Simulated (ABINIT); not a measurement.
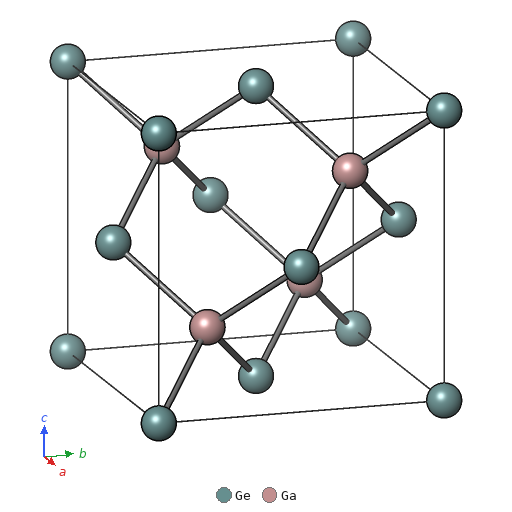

System: GaGe, space group F-43m (No. 216). The picture shows the conventional cell.

Starting cell:
```yaml
crystal:
  lattice:
    - [0.00000, 2.89784, 2.89784]
    - [2.89784, 0.00000, 2.89784]
    - [2.89784, 2.89784, 0.00000]
  atoms:
    - { symbol: Ge, position: [0.00000, 0.00000, 0.00000] }
    - { symbol: Ga, position: [0.25000, 0.25000, 0.25000] }
```

Method: plane-wave DFT, no spin polarisation; energies at scaled volumes of the given cell, shape and fractions fixed, counted from the fit's minimum, third-order Birch-Murnaghan fit (ABINIT 10.8.3). Level: r2SCAN.

```tsv
setting	value
k mesh	7×7×7
occupations	Fermi–Dirac
smearing width	0.05 eV
potentials	JTH PAW PBE v2.0
wave cutoff	707.5 eV
program settings	ecut fine grid 1306.15 eV
```

What does the calculation give for the energy and pressure against volume? The volume takes the values 22.87, 23.36, 23.85, 24.33, 24.82, 25.31, 25.79 Å³/atom.

A third-order Birch–Murnaghan fit gives V0 = 23.40 Å³/atom, B0 = 57.9 GPa and B′ = 4.6. The energy is 2.19 meV/atom at volume 22.87 Å³/atom and 37.00 meV/atom at 25.79 Å³/atom; the lowest computed point is at volume 23.36 Å³/atom (0.01 meV/atom). The pressure falls from 1.26 GPa at volume 22.87 Å³/atom to −4.60 GPa at 25.79 Å³/atom, and changes sign near 23.36 Å³/atom.

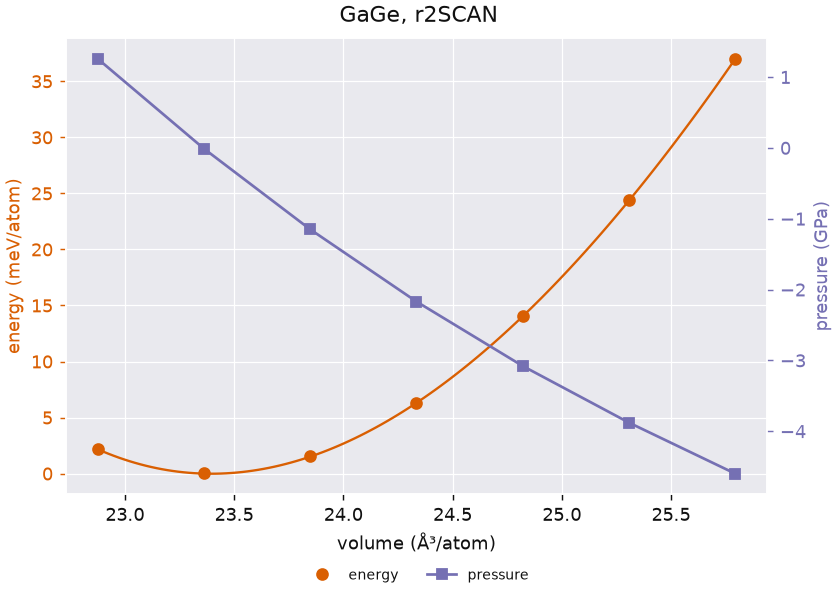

Keep in mind: pressures at fixed basis lie under the slope of the energies.

Time and hardware: the r2SCAN equation of state behind this (2 atoms in its input) took 7.7 min (wall time) on one thread of Arm Neoverse V2. The command was `abinit run.abi > log 2>&1`. The host was shared, so the time is rough.
